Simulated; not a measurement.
# Single-point calculation of SiC

SiC (F-43m, 54 atoms in the cell), computed with DFT PBE, scalar-relativistic, plane waves, PAW, no spin polarisation.

The structure derives from a Materials Project entry. It belongs to a series of runs on one base structure; here: the perfect crystal in a cell of 54 atoms.

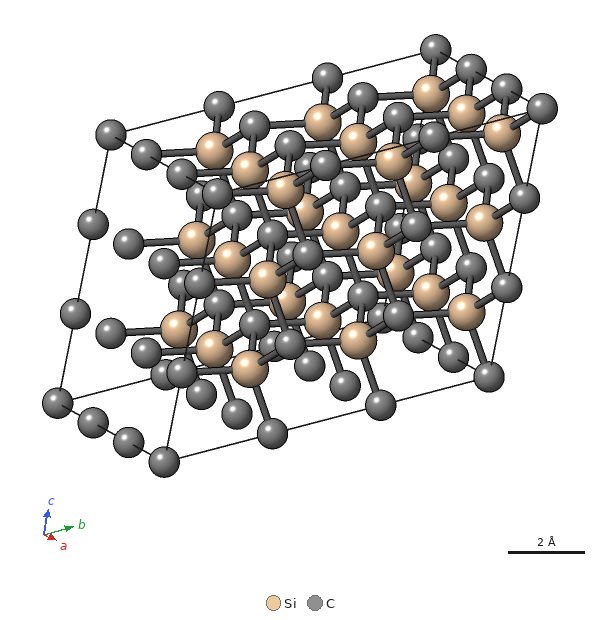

The input geometry (ball-and-stick view of the cell of the calculation, seen slightly off an axis). Near neighbours in the crystal (not all of them lie inside the picture): Si has 4 C at 1.90 Å; C has 4 Si at 1.90 Å.

Results in brief:

| quantity | value |
| --- | --- |
| outcome | converged |
| space group (tolerance 0.01 Å) | F-43m (216) |
| electrons treated | 216 |
| free energy | −23953.0373 eV |
| Fermi energy | 9.984 eV |
| gap on the k-point mesh | 1.37 eV |
| pressure | 0.03 GPa |
| largest force (length of the vector) | under 0.001 eV/Å |
| hardware | 8 threads of Intel Xeon @ 2.50GHz (Skylake/Cascade Lake), 189 GiB of memory available, shared host |
| wall time | 5.9 s (CPU time 31 s) |
| peak memory | 1.8 GiB |

Input file:
```yaml
crystal:
  lattice:
    - [0.0, 6.5695889077, 6.5695889077]
    - [6.5695889077, 0.0, 6.5695889077]
    - [6.5695889077, 6.5695889077, 0.0]
  atoms:
    - { symbol: Si, position: [0.25, 0.25, 0.25] }
    - { symbol: Si, position: [0.25, 0.25, 0.5833333333] }
    - { symbol: Si, position: [0.25, 0.25, 0.9166666667] }
    - { symbol: Si, position: [0.25, 0.5833333333, 0.25] }
    - { symbol: Si, position: [0.25, 0.5833333333, 0.5833333333] }
    - { symbol: Si, position: [0.25, 0.5833333333, 0.9166666667] }
    - { symbol: Si, position: [0.25, 0.9166666667, 0.25] }
    - { symbol: Si, position: [0.25, 0.9166666667, 0.5833333333] }
    - { symbol: Si, position: [0.25, 0.9166666667, 0.9166666667] }
    - { symbol: Si, position: [0.5833333333, 0.25, 0.25] }
    - { symbol: Si, position: [0.5833333333, 0.25, 0.5833333333] }
    - { symbol: Si, position: [0.5833333333, 0.25, 0.9166666667] }
    - { symbol: Si, position: [0.5833333333, 0.5833333333, 0.25] }
    - { symbol: Si, position: [0.5833333333, 0.5833333333, 0.5833333333] }
    - { symbol: Si, position: [0.5833333333, 0.5833333333, 0.9166666667] }
    - { symbol: Si, position: [0.5833333333, 0.9166666667, 0.25] }
    - { symbol: Si, position: [0.5833333333, 0.9166666667, 0.5833333333] }
    - { symbol: Si, position: [0.5833333333, 0.9166666667, 0.9166666667] }
    - { symbol: Si, position: [0.9166666667, 0.25, 0.25] }
    - { symbol: Si, position: [0.9166666667, 0.25, 0.5833333333] }
    - { symbol: Si, position: [0.9166666667, 0.25, 0.9166666667] }
    - { symbol: Si, position: [0.9166666667, 0.5833333333, 0.25] }
    - { symbol: Si, position: [0.9166666667, 0.5833333333, 0.5833333333] }
    - { symbol: Si, position: [0.9166666667, 0.5833333333, 0.9166666667] }
    - { symbol: Si, position: [0.9166666667, 0.9166666667, 0.25] }
    - { symbol: Si, position: [0.9166666667, 0.9166666667, 0.5833333333] }
    - { symbol: Si, position: [0.9166666667, 0.9166666667, 0.9166666667] }
    - { symbol: C, position: [0.0, 0.3333333333, 0.3333333333] }
    - { symbol: C, position: [0.0, 0.3333333333, 0.6666666667] }
    - { symbol: C, position: [0.0, 0.3333333333, 0.0] }
    - { symbol: C, position: [0.0, 0.6666666667, 0.3333333333] }
    - { symbol: C, position: [0.0, 0.6666666667, 0.6666666667] }
    - { symbol: C, position: [0.0, 0.6666666667, 0.0] }
    - { symbol: C, position: [0.0, 0.0, 0.3333333333] }
    - { symbol: C, position: [0.0, 0.0, 0.6666666667] }
    - { symbol: C, position: [0.0, 0.0, 0.0] }
    - { symbol: C, position: [0.3333333333, 0.3333333333, 0.3333333333] }
    - { symbol: C, position: [0.3333333333, 0.3333333333, 0.6666666667] }
    - { symbol: C, position: [0.3333333333, 0.3333333333, 0.0] }
    - { symbol: C, position: [0.3333333333, 0.6666666667, 0.3333333333] }
    - { symbol: C, position: [0.3333333333, 0.6666666667, 0.6666666667] }
    - { symbol: C, position: [0.3333333333, 0.6666666667, 0.0] }
    - { symbol: C, position: [0.3333333333, 0.0, 0.3333333333] }
    - { symbol: C, position: [0.3333333333, 0.0, 0.6666666667] }
    - { symbol: C, position: [0.3333333333, 0.0, 0.0] }
    - { symbol: C, position: [0.6666666667, 0.3333333333, 0.3333333333] }
    - { symbol: C, position: [0.6666666667, 0.3333333333, 0.6666666667] }
    - { symbol: C, position: [0.6666666667, 0.3333333333, 0.0] }
    - { symbol: C, position: [0.6666666667, 0.6666666667, 0.3333333333] }
    - { symbol: C, position: [0.6666666667, 0.6666666667, 0.6666666667] }
    - { symbol: C, position: [0.6666666667, 0.6666666667, 0.0] }
    - { symbol: C, position: [0.6666666667, 0.0, 0.3333333333] }
    - { symbol: C, position: [0.6666666667, 0.0, 0.6666666667] }
    - { symbol: C, position: [0.6666666667, 0.0, 0.0] }
basis:
  ecutwfc: 420
  xc_grid: 2
kpoints:
  mp_grid: { grid: [2, 2, 2], shift: [0.0, 0.0, 0.0] }
hamiltonian:
  xc: pbe
scf:
  occupations: { method: gaussian, width: 0.01 }
output:
  forces: true
  stress: true
  eigenvalues: true
```

Run as:
```bash
dft run input.yaml --threads 8 --pin off --max-ram 20480MiB --backend cpu --events-out ev --progress --plain --runs-dir out
```

The program's output:
```
Engine: dft, x86_64-unknown-linux-gnu
Pseudopotentials: kind: paw
Pseudopotential: Si, paw, valence charge 4, recommended cutoff 420 eV (normal), Si.paw
Pseudopotential: C, paw, valence charge 4, recommended cutoff 420 eV (normal), C.paw
Functional definition: PBE
  parameter kappa = 0.804
  parameter beta = 0.06672455060314922
  exchange = pbe_x(kappa = kappa, mu = beta*pi^2/3)
  correlation = pbe_c(beta = beta)
Crystal: 54 atoms, lattice volume = 567.080 Å³
Basis set: ecut = 420 eV, 11017 PW (Γ), exchange–correlation on 128×128×128 points (8 copies of the dense FFT grid, shifted against one another)
Bands: 162, of which v1, the nominal top of the filled ones, is band 108 counted from 1 (107 counted from 0)
Symmetry: 648 space group operations
Space group: F-43m (ITA 216), of the structure as read, at distance tolerance 8.3e-5 Å
k-points: 3 of 8
Non-local potential: Si, projectors of the file, l = 0: 2, l = 1: 2, l = 2: 2
Non-local potential: C, projectors of the file, l = 0: 2, l = 1: 2, l = 2: 1
PAW form: soft (Blöchl's): semilocal exchange-correlation on the pseudo side does not see the compensation charge
PAW one-centre angular grid: Si, 110 points (default); XC on 64 Gauss nodes
PAW one-centre angular grid: C, 110 points (default); XC on 64 Gauss nodes
Initial density: superposition of atomic densities (neutral atoms: chi_scale 0, normalization atom), corrected by the library's trained network
Initial wavefunctions: pseudopotential atomic-orbital guess
Functional: x = pbe(κ = 0.804, μ = 0.2195149727645171), c = pbe(β = 0.06672455060314922)
SCF iter   1: F=—  HF=-23953.033752 eV  |F-HF|=—  |Δ(HF+E_count)|=         —  Δρ=1.79e-3  dr2=1.67e-2  ethr=1.77e-3  ⟨swp⟩=6.0  Hψ=2174  notcnv=0  defer=33
preconditioner: auto → Resta (q_TF=auto, 2.323 Å⁻¹)  ε∞=4.7  [insulator: Δε(μ)=1.348 eV  Ē_g=11.854 eV  σ=0.010 eV  W_gap=1.00  n_scr=112 (ndim 8)  ℏωp=22.9 eV  f_vac=0.000  D(μ)=0.00/eV (n_scr^D=0)  ε∞_Penn≈4.7]
SCF iter   2: F=—  HF=-23953.035427 eV  |F-HF|=—  |Δ(HF+E_count)|=   1.67e-3  Δρ=6.47e-4  dr2=1.32e-3  ethr=7.74e-6  ⟨swp⟩=2.3  Hψ=839  notcnv=0  defer=144
SCF iter   3: F=—  HF=-23953.036721 eV  |F-HF|=—  |Δ(HF+E_count)|=   1.29e-3  Δρ=2.12e-4  dr2=8.61e-5  ethr=6.13e-7  ⟨swp⟩=2.0  Hψ=684  notcnv=0  defer=33
automatic band count: iteration 3 solves 125 bands in place of 162: the levels show a gap, and the empty bands left out lie too high to hold charge; the band table lists the bands solved (type scf.n_extra_bands for more)
SCF iter   4: F=—  HF=-23953.037337 eV  |F-HF|=—  |Δ(HF+E_count)|=   6.16e-4  Δρ=2.16e-5  dr2=1.18e-6  ethr=3.99e-8  ⟨swp⟩=2.0  Hψ=589  notcnv=0  defer=33
SCF iter   5: F=—  HF=-23953.037338 eV  |F-HF|=—  |Δ(HF+E_count)|=   1.26e-6  Δρ=6.57e-6  dr2=1.24e-7  ethr=5.48e-10  ⟨swp⟩=2.0  Hψ=663  notcnv=0  defer=33
SCF iter   6: F=-23953.037338 eV  HF=-23953.037338 eV  |F-HF|=1.45e-9  |Δ(HF+E_count)|=   3.43e-7  Δρ=6.14e-7  dr2=2.17e-9  ethr=4.63e-11  ⟨swp⟩=7.7  Hψ=1431  notcnv=0
SCF 1 converged in 6 iterations: F = -23953.037338 eV  dr2 = 2.17e-9
  greatest PAW one-centre occupation: 0.643 electrons in one spin orbital (limit 2), on the C atom at site 53 (counted from 0), in its partial waves of l = 0
```

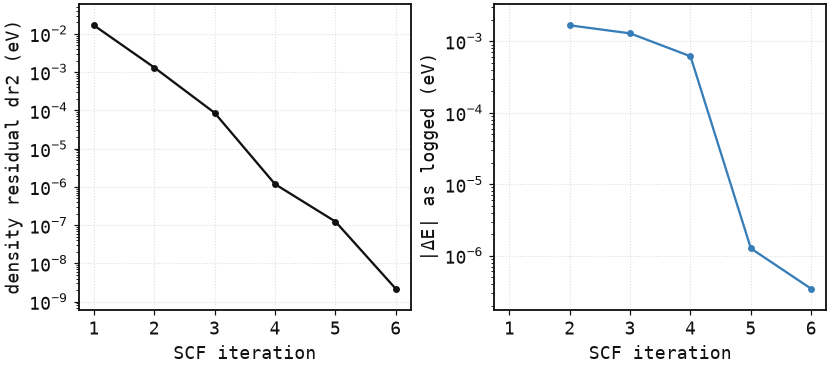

Convergence of the self-consistent field: density residual dr2 and size of the energy change against the SCF iteration. The residual falls at every step.

```
SCF converged after 6 iterations
Free energy (F): -23953.037338 eV
Harris-Foulkes:  -23953.037338 eV  (|F-HF|=1.45e-9)
Internal energy: -23953.037338 eV  (E = F + TS)
E sigma→0 (E₀):  -23953.037338 eV
Fermi energy:    9.983825 eV
--- Per-component energies (eV) ---
  E_band       = 744.144299
  E_kinetic    = 3644.677382
  E_local      = -2845.556517  (includes V_loc(G=0)·N_el)
  E_nonlocal   = 1394.443002
  E_hartree    = 870.726703
  E_xc         = -2841.480563
  E_vxc        = -2943.751158  (∫ρ·V_xc dr)
  E_paw        = -16524.828220  (= ΣΔE_a)
  E_vpaw       = -247.122810  (= ΣTr[D̂ρ^β])
  E_aug_tail   = 0.000307  (compensation charges beyond the density's cutoff)
  E_ewald      = -7651.019433
  E_smearing   = -0.000000  (= −TS)
  E_closure    = 0.000000  (closes the sum)
  Σ components = -23953.037338   (vs F -23953.037338, Δ=0.00e0)
--- Forces (eV/Å), atoms counted from 1 ---
  atom   1  Si     0.00000000    -0.00000000    -0.00000000
  atom   2  Si     0.00000000    -0.00000000    -0.00000000
  atom   3  Si     0.00000000    -0.00000000    -0.00000000
  atom   4  Si     0.00000000    -0.00000000     0.00000000
  atom   5  Si     0.00000000    -0.00000000     0.00000000
  atom   6  Si     0.00000000    -0.00000000     0.00000000
  atom   7  Si     0.00000000    -0.00000000     0.00000000
  atom   8  Si     0.00000000    -0.00000000     0.00000000
  atom   9  Si     0.00000000    -0.00000000     0.00000000
  atom  10  Si     0.00000000    -0.00000000    -0.00000000
  atom  11  Si     0.00000000    -0.00000000    -0.00000000
  atom  12  Si     0.00000000    -0.00000000    -0.00000000
  atom  13  Si     0.00000000    -0.00000000     0.00000000
  atom  14  Si     0.00000000    -0.00000000    -0.00000000
  atom  15  Si     0.00000000    -0.00000000     0.00000000
  atom  16  Si     0.00000000    -0.00000000    -0.00000000
  atom  17  Si     0.00000000    -0.00000000    -0.00000000
  atom  18  Si     0.00000000    -0.00000000    -0.00000000
  atom  19  Si     0.00000000     0.00000000    -0.00000000
  atom  20  Si     0.00000000    -0.00000000    -0.00000000
  atom  21  Si     0.00000000     0.00000000    -0.00000000
  atom  22  Si     0.00000000    -0.00000000     0.00000000
  atom  23  Si     0.00000000    -0.00000000     0.00000000
  atom  24  Si     0.00000000    -0.00000000    -0.00000000
  atom  25  Si     0.00000000    -0.00000000    -0.00000000
  atom  26  Si     0.00000000    -0.00000000    -0.00000000
  atom  27  Si     0.00000000    -0.00000000    -0.00000000
  atom  28  C     -0.00000000     0.00000000    -0.00000000
  atom  29  C     -0.00000000     0.00000000     0.00000000
  atom  30  C     -0.00000000     0.00000000     0.00000000
  atom  31  C     -0.00000000     0.00000000    -0.00000000
  atom  32  C     -0.00000000     0.00000000     0.00000000
  atom  33  C     -0.00000000     0.00000000    -0.00000000
  atom  34  C     -0.00000000     0.00000000     0.00000000
  atom  35  C     -0.00000000     0.00000000     0.00000000
  atom  36  C     -0.00000000     0.00000000    -0.00000000
  atom  37  C     -0.00000000     0.00000000     0.00000000
  atom  38  C     -0.00000000     0.00000000     0.00000000
  atom  39  C     -0.00000000     0.00000000     0.00000000
  atom  40  C     -0.00000000     0.00000000     0.00000000
  atom  41  C     -0.00000000     0.00000000     0.00000000
  atom  42  C     -0.00000000     0.00000000     0.00000000
  atom  43  C     -0.00000000     0.00000000     0.00000000
  atom  44  C     -0.00000000     0.00000000     0.00000000
  atom  45  C     -0.00000000     0.00000000     0.00000000
  atom  46  C     -0.00000000     0.00000000    -0.00000000
  atom  47  C     -0.00000000     0.00000000    -0.00000000
  atom  48  C     -0.00000000     0.00000000    -0.00000000
  atom  49  C     -0.00000000     0.00000000     0.00000000
  atom  50  C      0.00000000     0.00000000     0.00000000
  atom  51  C      0.00000000     0.00000000     0.00000000
  atom  52  C     -0.00000000     0.00000000    -0.00000000
  atom  53  C     -0.00000000     0.00000000     0.00000000
  atom  54  C     -0.00000000     0.00000000    -0.00000000
  max |Σ_I F_I| component: 9.98e-16 eV/Å
--- Stress (GPa, compression-positive) ---
        0.030802      -0.000000      -0.000000
        0.000000       0.030802       0.000000
       -0.000000      -0.000000       0.030802
  P = ⅓ Tr σ = 0.0308 GPa (0.308 kbar)
--- Band table (eV) ---
  k-point 0: bands = ["-5.9902", "-3.9503", "-3.9503", "-3.9503", "-3.9503", "-3.9503", "-3.9503", "-3.9503", "-3.9503", "-3.2487", "-3.2487", "-3.2487", "-3.2487", "-3.2487", "-3.2487", "-1.4231", "-1.4231", "-1.4231", "-1.4231", "-1.4231", "-1.4231", "-1.4231", "-1.4231", "-1.4231", "-1.4231", "-1.4231", "-1.4231", "2.2932", "2.2932", "2.2932", "2.2932", "2.2932", "2.2932", "2.2932", "2.2932", "2.2932", "2.2932", "2.2932", "2.2932", "3.1686", "3.1686", "3.1686", "3.1686", "3.1686", "3.1686", "3.1686", "3.1686", "3.7349", "3.7349", "3.7349", "3.7349", "3.7349", "3.7349", "3.7349", "3.7349", "3.7349", "3.7349", "3.7349", "3.7349", "4.2509", "4.2509", "4.2509", "4.2509", "4.2509", "4.2509", "6.7145", "6.7145", "6.7145", "6.7145", "6.7145", "6.7145", "6.7145", "6.7145", "6.7145", "6.7145", "6.7145", "6.7145", "7.1437", "7.1437", "7.1437", "7.1437", "7.1437", "7.1437", "7.1437", "7.1437", "7.1437", "7.1437", "7.1437", "7.1437", "8.4587", "8.4587", "8.4587", "8.4587", "8.4587", "8.4587", "8.4587", "8.4587", "8.4587", "8.4587", "8.4587", "8.4587", "8.4587", "8.4587", "8.4587", "8.4587", "9.3004", "9.3004", "9.3004", "11.9219", "11.9219", "11.9219", "11.9219", "11.9219", "11.9219", "13.0981", "13.0981", "13.0981", "13.0981", "13.0981", "13.0981", "13.0981", "13.0981", "13.0981", "13.0981", "13.0981"]
  k-point 1: bands = ["-5.4572", "-5.4572", "-4.0864", "-4.0864", "-4.0864", "-4.0864", "-4.0864", "-4.0864", "-2.8957", "-2.8957", "-2.8957", "-2.8957", "-2.8957", "-2.8957", "-2.4772", "-1.7171", "-1.7171", "-1.7171", "-1.7171", "-1.7171", "-1.7171", "-1.4070", "-1.4070", "-1.4070", "-1.4070", "-1.4070", "-1.4070", "0.8426", "1.9742", "1.9742", "1.9742", "1.9742", "1.9742", "1.9742", "2.4216", "2.4216", "2.4216", "2.4216", "2.4216", "2.4216", "2.4787", "2.4787", "2.4787", "2.4787", "2.4787", "2.4787", "4.5465", "4.5465", "4.5465", "4.5465", "4.5465", "4.5465", "4.6271", "4.6271", "4.6271", "4.6271", "4.6271", "4.6271", "5.0042", "5.0042", "5.0042", "5.0042", "5.0042", "5.0042", "6.1194", "6.1194", "6.1194", "6.1194", "6.1194", "6.1194", "6.2136", "6.2136", "6.2136", "6.2136", "6.2136", "6.2136", "6.5459", "6.5459", "6.5459", "6.5459", "6.5459", "6.5459", "6.9378", "6.9378", "7.5071", "7.5071", "7.5071", "7.5071", "7.5071", "7.5071", "7.5719", "7.5719", "7.5719", "7.5719", "7.5719", "7.5719", "8.1535", "8.1535", "8.1535", "8.1535", "8.1535", "8.1535", "8.2503", "8.2503", "8.9713", "8.9713", "8.9713", "8.9713", "12.0185", "12.0185", "12.0185", "12.0185", "12.0185", "12.0185", "14.1562", "14.1562", "14.1562", "14.1562", "14.1562", "14.1562", "14.3941", "14.3941", "14.3941", "14.3941", "14.3941"]
  k-point 2: bands = ["-5.2791", "-5.2791", "-4.5926", "-4.5926", "-4.5926", "-4.5926", "-2.6835", "-2.6835", "-2.6835", "-2.6835", "-2.6835", "-2.6835", "-2.6835", "-2.6835", "-2.3331", "-2.3331", "-2.3331", "-2.3331", "-2.3331", "-2.3331", "-2.3331", "-2.3331", "-1.0390", "-0.8754", "-0.8754", "-0.8754", "-0.8754", "1.5454", "1.5927", "1.5927", "1.5927", "1.5927", "1.5927", "1.5927", "1.5927", "1.5927", "2.0399", "2.0399", "2.0399", "2.0399", "3.3698", "3.3698", "3.3698", "3.3698", "3.3698", "3.3698", "3.3698", "3.3698", "4.8453", "4.8453", "4.8453", "4.8453", "4.9684", "4.9684", "4.9684", "4.9684", "5.2377", "5.2377", "5.2377", "5.2377", "5.2377", "5.2377", "5.2377", "5.2377", "5.4080", "5.4080", "5.4080", "5.4080", "6.1410", "6.1410", "6.5396", "6.5396", "6.5396", "6.5396", "6.5396", "6.5396", "6.5396", "6.5396", "6.8860", "6.8860", "6.8860", "6.8860", "6.9030", "6.9030", "6.9030", "6.9030", "6.9030", "6.9030", "6.9030", "6.9030", "7.4967", "7.4967", "7.5605", "7.5605", "7.5605", "7.5605", "7.5605", "7.5605", "7.5605", "7.5605", "8.2015", "8.2015", "8.2015", "8.2015", "8.9211", "8.9211", "8.9211", "8.9211", "10.6673", "13.2736", "13.2736", "13.2736", "13.2736", "13.5684", "14.0896", "14.0896", "14.0896", "14.0896", "14.0896", "14.0896", "14.0896", "14.0896", "14.1643", "14.1643", "14.1643"]
```

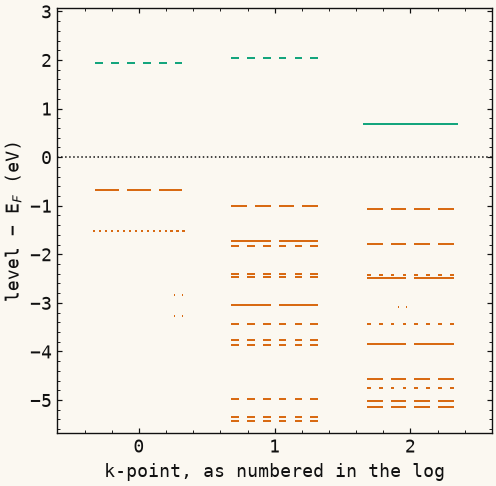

Kohn–Sham levels near the Fermi level (dotted) at the few k-points that the log prints; levels within 0.02 eV of each other stand side by side. Among these points the highest filled and lowest empty levels are 1.37 eV apart, which is the gap on the mesh.
